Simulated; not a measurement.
# The crystal structure of LuAl₃

LuAl₃, cubic, space group Pm3̄m (No. 221), with a = 4.160 Å. This is the relaxed structure, by r²SCAN.

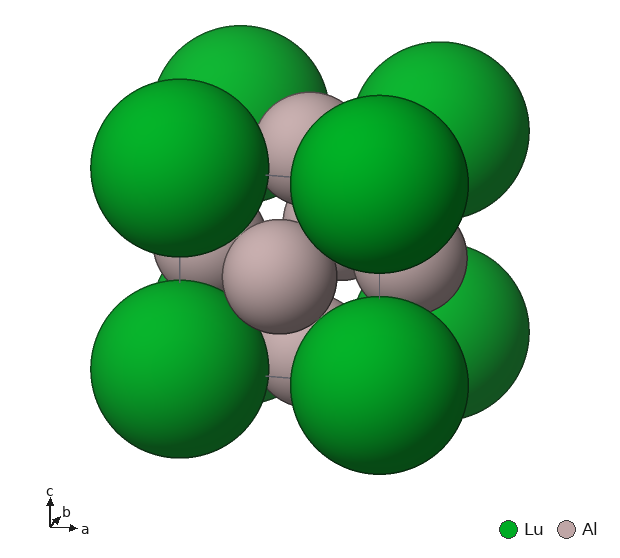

Balls are drawn so that nearest neighbours touch.

Each Lu has twelve Al neighbours, 2.94 Å away, at the corners of a regular cuboctahedron. Each Al has four Lu neighbours, 2.94 Å away, in a flat square.

With 1 formula unit in a cell of 72.0 Å³ the density is 5.90 g/cm³.

The run (cell relaxation, r2SCAN, LuAl3, 4 atoms, k-mesh 9×9×9, cutoff 500 eV) took 4.9 s on 4 threads of Intel Xeon Platinum 8488C (Sapphire Rapids), shared host.
